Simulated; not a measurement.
# Magnetic transition of NiO from computed couplings

NiO (space group Fm3̄m, No. 225), with a = 4.172 Å. Exchange couplings were computed with PBEsol+U (a plane-wave cutoff of 420 eV and 12 × 12 × 6 k-points for the magnetic cell of 4 atoms), with U = 6 eV on Ni d, in the antiferromagnetic state. A classical Heisenberg model with these couplings (pairs out to 8.3 Å, 512 spins in a periodic cell) was then sampled by Monte Carlo. The order parameter is 1 when all spins follow the pattern of the state that the couplings come from.

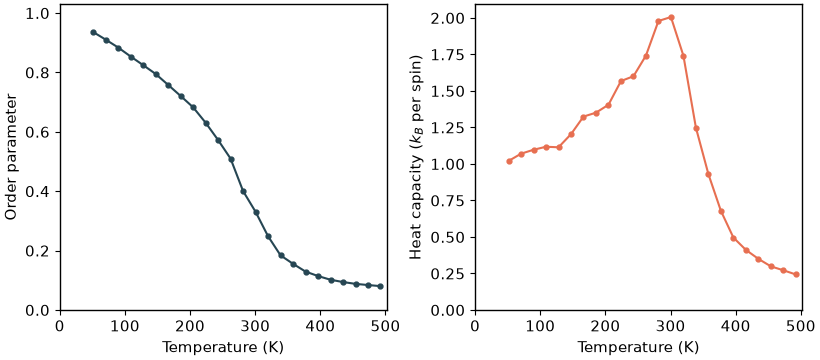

## Read from the plot

1. At what temperature does the order melt in this model?
2. Mean-field theory with the same couplings gives 428 K. How far is that from the simulation, and why?

## Answers

1. The heat capacity is highest at 301 K, and the order parameter falls through one half at 264 K.
2. It lies 42 % above the peak. Mean-field theory leaves out fluctuations; the small cell also moves the peak down by a few per cent.

The heat capacity tends to about 1 k_B per spin at low temperature, as it must for classical spins; real, quantum spins freeze out and it goes to zero. The measured Néel temperature is about 523 K (arXiv:1210.6675); the peak computed here lies 43 % below it.

The run (SCF, exchange couplings and bands, from a saved state, PBEsol+U, spin-polarised, NiO, 4 atoms, k-mesh 12×12×6, cutoff 420 eV) took 3.4 min on 4 threads of Intel Xeon Platinum 8488C (Sapphire Rapids), shared host. The earlier runs whose files it reads are not counted.
